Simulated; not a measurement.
# Ta (Im-3m) as a conductor: channels at the Fermi level

Is Ta (Im-3m) a good ballistic conductor?

Program: an electronic-structure code. Level of theory: plane-wave DFT, PBE, PAW files; ballistic transport by layer matching (Landauer), zero bias. Results are calculated unless marked as measured.

**1. Starting point**

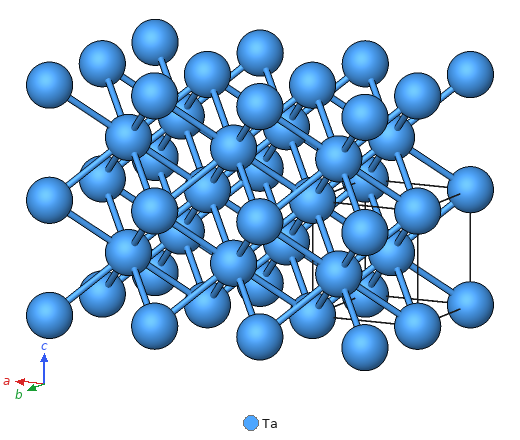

Start, viewed from a free direction; tantalum blue. 3×2×2 cells are drawn. This picture shows the conventional cell, with its axes. Some periodic images of atoms are drawn too.

Coordinates:

```cif
data_structure
_symmetry_space_group_name_H-M 'Im-3m'
_symmetry_Int_Tables_number 229
_cell_length_a 3.3026
_cell_length_b 3.3026
_cell_length_c 3.3026
_cell_angle_alpha 90.000
_cell_angle_beta 90.000
_cell_angle_gamma 90.000
_cell_volume 36.02
loop_
_atom_site_label
_atom_site_type_symbol
_atom_site_symmetry_multiplicity
_atom_site_Wyckoff_symbol
_atom_site_fract_x
_atom_site_fract_y
_atom_site_fract_z
_atom_site_occupancy
Ta1 Ta 2 a 0.00000 0.00000 0.00000 1
```

**2. Ground state**

A single point of the primitive cell comes first: the pressure and the density of states show where the cell and the Fermi level stand, and the states by energy give velocity sums over the whole Fermi surface.

File input.yaml:

```yaml
crystal:
  lattice:
    - [-1.65128, 1.65128, 1.65128]
    - [1.65128, -1.65128, 1.65128]
    - [1.65128, 1.65128, -1.65128]
  atoms:
    - { symbol: Ta, position: [0.0, 0.0, 0.0] }
hamiltonian:
  xc: pbe
scf:
  occupations: { method: fermi_dirac, width: 0.1 }
kpoints:
  mp_grid: { grid: [17, 17, 17] }
output:
  states_by_energy: { minimum_broadening: 0.025 }
  dos: { projected: false, e_range: [-8, 6], de: 0.05 }
  forces: true
  stress: true
  write_potential: true
  write_density: true
  volumetric_format: npy
  elf: true
```

Run with:

```sh
$ dft run input.yaml --threads 4 --pin off --max-ram 15360MiB --backend cpu --events-out ev --progress --plain --runs-dir out
```

Numbers of over 12 decimals in the logs are rounded to 6 here.

Output:

```text
Engine: dft, x86_64-unknown-linux-gnu
Pseudopotentials: kind: paw
Pseudopotential: Ta, paw, valence charge 13, recommended cutoff 420 eV (normal), Ta.paw
Functional definition: PBE
  parameter kappa = 0.804
  parameter beta = 0.066725
  exchange = pbe_x(kappa = kappa, mu = beta*pi^2/3)
  correlation = pbe_c(beta = beta)
Crystal: 1 atoms, lattice volume = 18.010 Å³
Basis set: ecut = 420 eV, 369 PW (Γ), exchange–correlation on 40×40×40 points (8 copies of the dense FFT grid, shifted against one another)
Bands: 11, of which v1, the nominal top of the filled ones, is band 7 counted from 1 (6 counted from 0)
Symmetry: 48 space group operations
Space group: Im-3m (ITA 229), of the structure as read, at distance tolerance 2.6e-5 Å
k-points: 165 of 4913
Non-local potential: Ta, projectors of the file, l = 0: 3, l = 1: 2, l = 2: 2, l = 3: 1
PAW form: soft (Blöchl's): semilocal exchange-correlation on the pseudo side does not see the compensation charge
PAW one-centre angular grid: Ta, 590 points (default); XC on 64 Gauss nodes
Initial density: superposition of atomic densities (neutral atoms: chi_scale 0, normalization atom), corrected by the library's trained network
Initial wavefunctions: pseudopotential atomic-orbital guess
Functional: x = pbe(κ = 0.804, μ = 0.219515), c = pbe(β = 0.066725)
SCF iter   1: F=—  HF=-9932.270466 eV  |F-HF|=—  |Δ(HF+E_count)|=         —  Δρ=2.09e-3  dr2=2.07e-4  ethr=1.77e-3  ⟨swp⟩=5.1  Hψ=10189  notcnv=0
preconditioner: auto → none  [metal: Δε(μ)=0.025 eV  Ē_g=8.323 eV  σ=0.100 eV  W_gap=0.06  n_scr=0 (ndim 8)  ℏωp=19.6 eV  f_vac=0.000  D(μ)=1.30/eV (n_scr^D=12)]
SCF iter   2: F=—  HF=-9932.270349 eV  |F-HF|=—  |Δ(HF+E_count)|=   1.17e-4  Δρ=9.92e-4  dr2=4.75e-5  ethr=1.59e-6  ⟨swp⟩=2.2  Hψ=4006  notcnv=0
SCF iter   3: F=—  HF=-9932.270421 eV  |F-HF|=—  |Δ(HF+E_count)|=   7.15e-5  Δρ=1.49e-4  dr2=9.44e-7  ethr=3.65e-7  ⟨swp⟩=2.1  Hψ=2212  notcnv=0
iter 4 did not close the SCF: its close was put off for the readings that it lacked (scf_convergence_deferred on its scf_iter line)
SCF iter   4: F=-9932.270421 eV  HF=-9932.270421 eV  |F-HF|=2.28e-8  |Δ(HF+E_count)|=   6.65e-7  Δρ=3.40e-5  dr2=5.93e-8  ethr=7.26e-9  ⟨swp⟩=2.0  Hψ=2863  notcnv=0
iter 5 did not close the SCF: its close was put off for the readings that it lacked (scf_convergence_deferred on its scf_iter line)
SCF iter   5: F=-9932.270421 eV  HF=-9932.270421 eV  |F-HF|=2.19e-9  |Δ(HF+E_count)|=   1.71e-8  Δρ=9.98e-6  dr2=4.78e-9  ethr=4.56e-10  ⟨swp⟩=1.4  Hψ=1959  notcnv=0
SCF iter   6: F=-9932.270421 eV  HF=-9932.270421 eV  |F-HF|=5.46e-12  |Δ(HF+E_count)|=   1.70e-9  Δρ=2.69e-7  dr2=4.95e-12  ethr=3.68e-11  ⟨swp⟩=5.2  Hψ=8683  notcnv=0
SCF 1 converged in 6 iterations: F = -9932.270421 eV  dr2 = 4.95e-12
  greatest PAW one-centre occupation: 0.999 electrons in one spin orbital (limit 2), on the Ta atom at site 0 (counted from 0), in its partial waves of l = 0
NSCF: frozen V_eff on 8 k-points
SCF converged after 6 iterations
Free energy (F): -9932.270421 eV
Harris-Foulkes:  -9932.270421 eV  (|F-HF|=5.46e-12)
Internal energy: -9932.227519 eV  (E = F + TS)
E sigma→0 (E₀):  -9932.248970 eV
Entropy (-TS):   -0.042903 eV (-42.903 meV/atom)
Fermi energy:    18.653736 eV
--- Per-component energies (eV) ---
  E_band       = -103.250133
  E_kinetic    = 366.215076
  E_local      = -547.445578  (includes V_loc(G=0)·N_el)
  E_nonlocal   = 14.909698
  E_hartree    = 190.150163
  E_xc         = -218.547775
  E_vxc        = -204.166889  (∫ρ·V_xc dr)
  E_paw        = -8396.697821  (= ΣΔE_a)
  E_vpaw       = -113.062885  (= ΣTr[D̂ρ^β])
  E_aug_tail   = 0.000163  (compensation charges beyond the density's cutoff)
  E_ewald      = -1340.811443
  E_smearing   = -0.042903  (= −TS)
  E_closure    = 0.000000  (closes the sum)
  Σ components = -9932.270421   (vs F -9932.270421, Δ=0.00e0)
--- Forces (eV/Å), atoms counted from 1 ---
  atom   1  Ta     0.00000000     0.00000000     0.00000000
  max |Σ_I F_I| component: 2.47e-32 eV/Å
--- Stress (GPa, compression-positive) ---
        3.199941       0.000000       0.000000
        0.000000       3.199941      -0.000000
        0.000000       0.000000       3.199941
  P = ⅓ Tr σ = 3.1999 GPa (31.999 kbar)
--- Band table (eV; the first three rows and the last of 165) ---
  k-point 0: bands = [... 3 lower, -14.3775, 10.7430, 19.3784, 19.3784, 19.3784, 22.6531, 22.6531, 33.2632]
  k-point 1: bands = [... 3 lower, -14.3777, 10.8972, 19.2771, 19.3496, 19.5303, 22.4861, 22.6531, 33.4031]
  k-point 2: bands = [... 3 lower, -14.3784, 11.3421, 19.0009, 19.2247, 19.9806, 22.1532, 22.6628, 33.7491]
  k-point 164: bands = [... 3 lower, -15.1909, 14.8789, 14.8975, 24.9517, 24.9517, 25.4039, 26.9838, 27.8702]
```

The job ended after 20 s (4 threads of AMD EPYC 9R45, shared host; peak memory 0.92 GiB).

This step gave:

```
free energy             : -9932.2704 eV
energy at zero smearing : -9932.2490 eV
Fermi energy            : 18.65 eV
pressure                : 3.200 GPa
```

The density of states has structure finer than the step of the table below, so its rows give means over 0.5 eV, whole bins alone (the curve runs from -8 to 4.6 eV). Peaks (eV: height): -2.90: 1.25, -1.40: 2.83, -0.25: 2.17.

Cut short of the highest computed levels, where the bands run out. Density of states against energy, zero at the Fermi level; means over each step:

```csv
energy (eV),density of states (states/eV a cell)
-7.5,0.0371
-7.0,0.0634
-6.5,0.0879
-6.0,0.115
-5.5,0.151
-5.0,0.205
-4.5,0.390
-4.0,0.638
-3.5,0.781
-3.0,1.08
-2.5,0.669
-2.0,0.361
-1.5,1.67
-1.0,1.41
-0.5,1.54
0.0,1.43
0.5,0.759
1.0,0.314
1.5,0.283
2.0,0.560
2.5,0.749
3.0,0.891
3.5,1.10
4.0,1.13
```

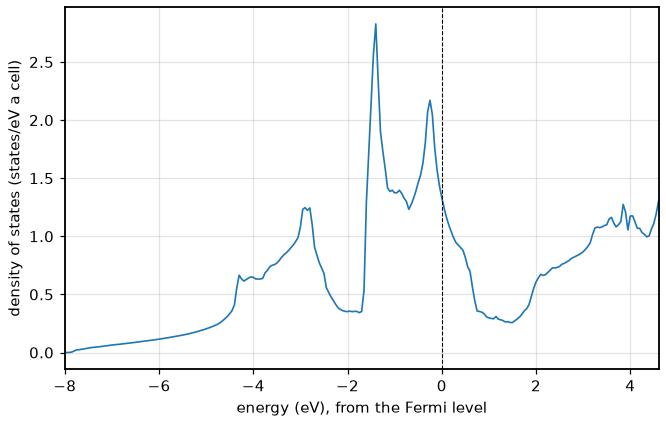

Density of states, plotted against energy.

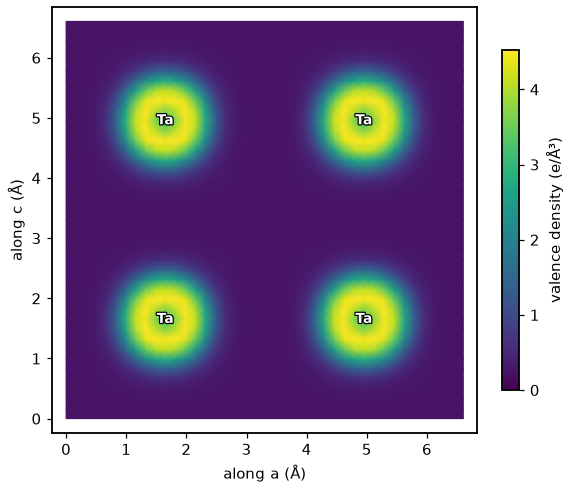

Valence density in the ac plane of the conventional cell at fractional y = 0.000, with atoms of Ta within 0.2 Å of it. It is the smooth field of the valence electrons, not physical close to the nuclei. The map starts off the cell's origin, so that atoms lie inside it.

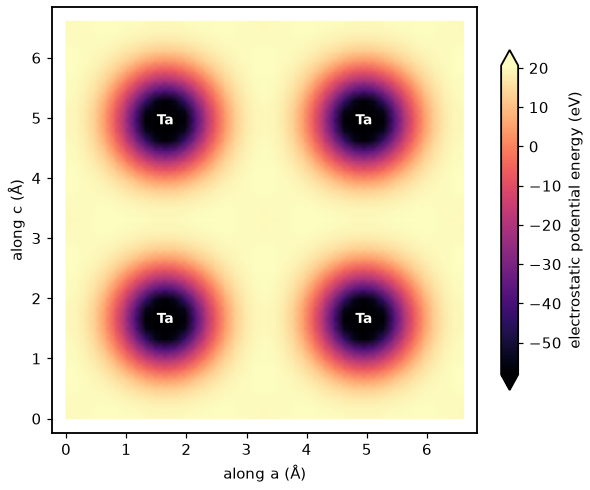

Electrostatic potential energy in the ac plane of the conventional cell at fractional y = 0.000, with atoms of Ta within 0.2 Å of it. With pseudopotentials it is smooth inside the atoms' cores, unlike the true potential. The map starts off the cell's origin, so that atoms lie inside it.

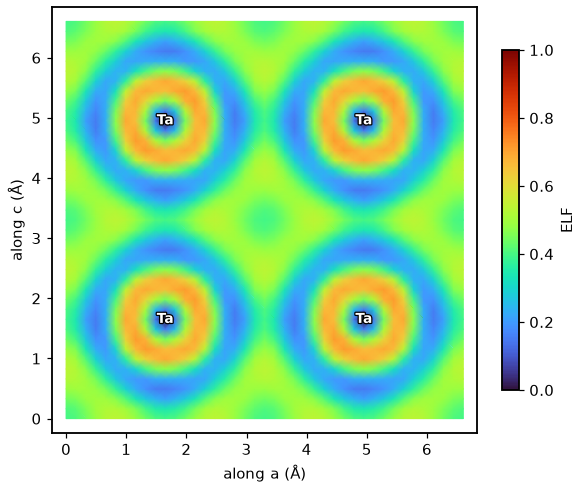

ELF in the ac plane of the conventional cell at fractional y = 0.000, with atoms of Ta within 0.2 Å of it. It is the smooth field of the valence electrons, not physical close to the nuclei. The map starts off the cell's origin, so that atoms lie inside it.

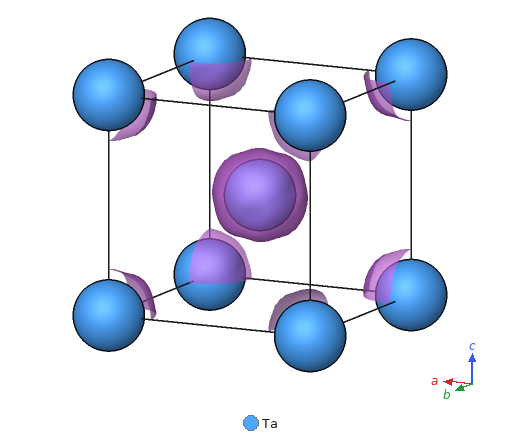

Surface of ELF = 0.66.

The pressure of 3.2 GPa shows that this functional would expand the cell, by an amount that the stiffness sets; the lattice is kept as given.

**3. Current along the normal of (100)**

System of this step: Ta. Symmetry: Im-3m, No. 229, cubic system. The conventional cell has a = 3.303 Å, b = 3.303 Å, c = 3.303 Å, α = 90.00°, β = 90.00°, γ = 90.00°. Nearest to Ta lie 8 Ta at 2.86 Å. built on the (1 0 0) plane.

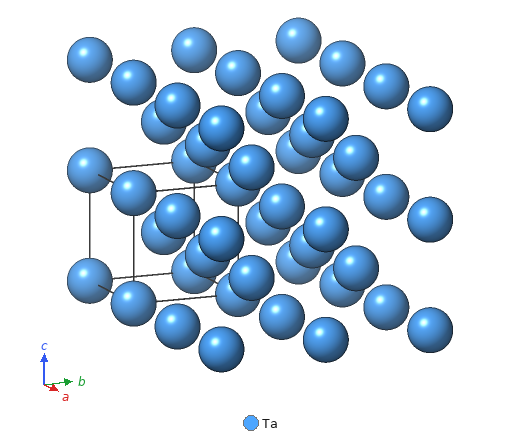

The cell of this step (tantalum blue). 3×2×2 cells are drawn. Some periodic images of atoms are drawn too.

File input.yaml:

```yaml
crystal:
  lattice:
    - [3.30256, 0.0, 0.0]
    - [0.0, 3.30256, 0.0]
    - [0.0, 0.0, 3.30256]
  atoms:
    - { symbol: Ta, position: [0.0, 0.0, 0.0] }
    - { symbol: Ta, position: [0.5, 0.5, 0.5] }
hamiltonian:
  xc: pbe
scf:
  occupations: { method: fermi_dirac, width: 0.1 }
kpoints:
  mp_grid: { grid: [12, 12, 12] }
output:
  transmission:
    leads: [[0, 0]]
    kmesh: [26, 26]
    e_range: [-0.27, 0.27]
    de: 0.036
```

Output:

```text
[...]
Crystal: 2 atoms, lattice volume = 36.021 Å³
Basis set: ecut = 420 eV, 739 PW (Γ)
Bands: 17, of which v1, the nominal top of the filled ones, is band 13 counted from 1 (12 counted from 0)
Symmetry: 96 space group operations
[...]
k-points: 84 of 1728
[...]
SCF iter   1: F=—  HF=-19864.537574 eV  |F-HF|=—  |Δ(HF+E_count)|=         —  Δρ=2.09e-3  dr2=3.82e-4  ethr=1.77e-3  ⟨swp⟩=5.0  Hψ=6266  notcnv=0
[...]
SCF iter   6: F=-19864.538317 eV  HF=-19864.538317 eV  |F-HF|=1.16e-10  |Δ(HF+E_count)|=   1.85e-8  Δρ=1.01e-6  dr2=1.59e-10  ethr=2.30e-10  ⟨swp⟩=1.0  Hψ=4281  notcnv=0
SCF 1 converged in 6 iterations: F = -19864.538317 eV  dr2 = 1.59e-10
[...]
transmission: 55 of 525 steps passed
transmission: 105 of 525 steps passed
[...]
transmission: 525 of 525 steps passed
SCF converged after 6 iterations
Free energy (F): -19864.538317 eV
[...]
Internal energy: -19864.450629 eV  (E = F + TS)
E sigma→0 (E₀):  -19864.494473 eV
Entropy (-TS):   -0.087688 eV (-43.844 meV/atom)
Fermi energy:    18.654479 eV
[...]
--- Band table (eV; the first three rows and the last of 84) ---
  k-point 0: bands = [... 9 lower, 14.8375, 14.8375, 19.3789, 19.3789, 19.3789, 22.6535, 22.6535, 25.4870]
  k-point 1: bands = [... 9 lower, 14.9207, 14.9567, 19.3556, 19.3556, 19.4525, 22.3866, 22.7433, 24.5870]
  k-point 2: bands = [... 9 lower, 15.1694, 15.2750, 19.3066, 19.3066, 19.6720, 21.6820, 22.9966, 23.3156]
  k-point 83: bands = [... 9 lower, 17.4127, 17.4127, 17.4127, 17.4127, 17.4127, 23.7426, 23.7426, 23.7426]
--- Transmission ---
  basis      : 97 plane waves across, 5 finite elements along
  points     : 105, standing for a mesh of 26 x 26
  filling    : by the input's occupations and mesh, since the crystals that have channels conduct as metals do. If one of these is a semiconductor, that mesh has misplaced its level
  energies   : 16 from -0.270000 to 0.270000 eV about the Fermi level, 0.036000 eV apart; the leads are filled to 0.000000 eV, and channels, transmission and decay are at 0.018000 eV
  crystal 0  : Ta2, at the sites [0, 0], period 3.3026 Å: whole cells are its period
    offset         : up to 0.0000 Å between an atom of the period and one for which it stands
    filled         : 18.9 meV over the level at which it is neutral
    channels       : 2.477811e0 a spin
    conductance    : 1.7862e15 S/m² at 300 K; may be off by some 0.0 % by where its bands' edges are placed, 2.9 % from the k-mesh, 1.3 % from the distance to neutral
    slowest decay  : 0.0288 /Å at (0.3846, 0.3077)
```

Elapsed: 21 s, on 4 threads; peak memory 0.43 GiB; 68 s of CPU time.

This step gave:

| Item | Value |
| --- | --- |
| free energy | -19864.5383 eV |
| energy at zero smearing | -19864.4945 eV |
| cell area | 10.91 Å² |
| ballistic conductance of the lead | 1.79e15 S/m² |
| estimated errors of the lead's conductance | 0, 2.9, 1.3 % (band edges, k-mesh, distance from neutral) |
| lead conductance per cell | 2.514 G₀ |

Per spin. Table of open channels, zone mean, lead by energy, zero at the Fermi level:

| energy (eV) | open channels, zone mean, lead |
| --- | --- |
| -0.270 | 3.05 |
| -0.234 | 3.00 |
| -0.198 | 2.93 |
| -0.162 | 2.82 |
| -0.126 | 2.79 |
| -0.090 | 2.69 |
| -0.054 | 2.59 |
| -0.018 | 2.54 |
| 0.018 | 2.48 |
| 0.054 | 2.43 |
| 0.090 | 2.35 |
| 0.126 | 2.26 |
| 0.162 | 2.21 |
| 0.198 | 2.19 |
| 0.234 | 2.10 |
| 0.270 | 2.01 |

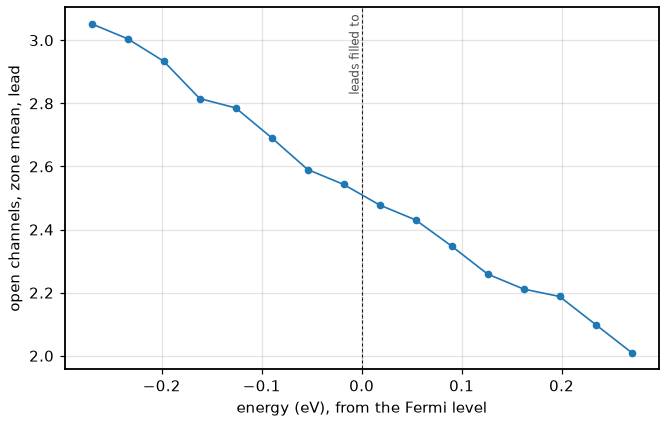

Open channels, zone mean, lead against energy.

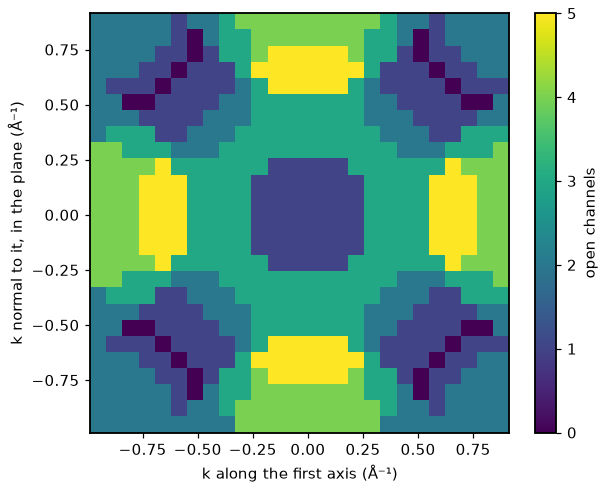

Open channels over k1 and k2. At -0.0180 eV from the Fermi level (the log's summary may quote the solved energy on the other side of it).

K parallel (0, 0); listed up to 1.5 Å⁻¹. The Im kz of the slowest decaying states by energy, zero at the Fermi level:

| energy (eV) | decay 1 (Å⁻¹) | decay 2 (Å⁻¹) | decay 3 (Å⁻¹) | decay 4 (Å⁻¹) |
| --- | --- | --- | --- | --- |
| -0.270 | 0.367 | 0.568 | 0.575 | 0.967 |
| -0.234 | 0.367 | 0.559 | 0.565 | 0.964 |
| -0.198 | 0.368 | 0.550 | 0.555 | 0.960 |
| -0.162 | 0.369 | 0.541 | 0.544 | 0.956 |
| -0.126 | 0.370 | 0.531 | 0.533 | 0.952 |
| -0.090 | 0.371 | 0.521 | 0.522 | 0.948 |
| -0.054 | 0.372 | 0.510 | 0.511 | 0.945 |
| -0.018 | 0.372 | 0.499 | 0.501 | 0.941 |
| 0.018 | 0.373 | 0.487 | 0.490 | 0.937 |
| 0.054 | 0.374 | 0.474 | 0.478 | 0.933 |
| 0.090 | 0.374 | 0.461 | 0.466 | 0.929 |
| 0.126 | 0.375 | 0.448 | 0.454 | 0.925 |
| 0.162 | 0.375 | 0.435 | 0.441 | 0.921 |
| 0.198 | 0.376 | 0.421 | 0.427 | 0.917 |
| 0.234 | 0.376 | 0.406 | 0.413 | 0.913 |
| 0.270 | 0.377 | 0.391 | 0.397 | 0.909 |

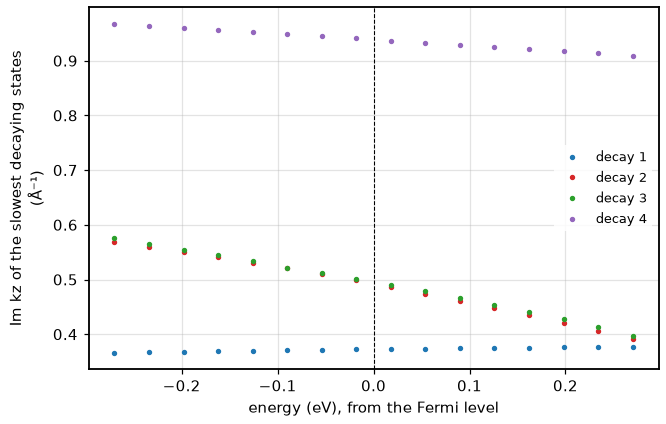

Im kz of the slowest decaying states, plotted against energy.

The program's largest error estimate for it is 2.9 %, from the k-mesh.

By hand: G/A = G0 N/A = 7.748×10⁻⁵ S × 2.514 / 10.91×10⁻²⁰ m² = 1.79×10¹⁵ S/m², with N the thermal mean of the channels per spin.

(Continued in part 2 of 3.)

[Logs are printed without paths, hosts, clocks, repeated set-up lines and the standing remarks that a program may print on its own settings, such as how far it seeks lower states.]

[Hosts, paths, dates, database ids (printed as entryN), source tags and the programs' standing remarks are cut or masked in the printed files.]
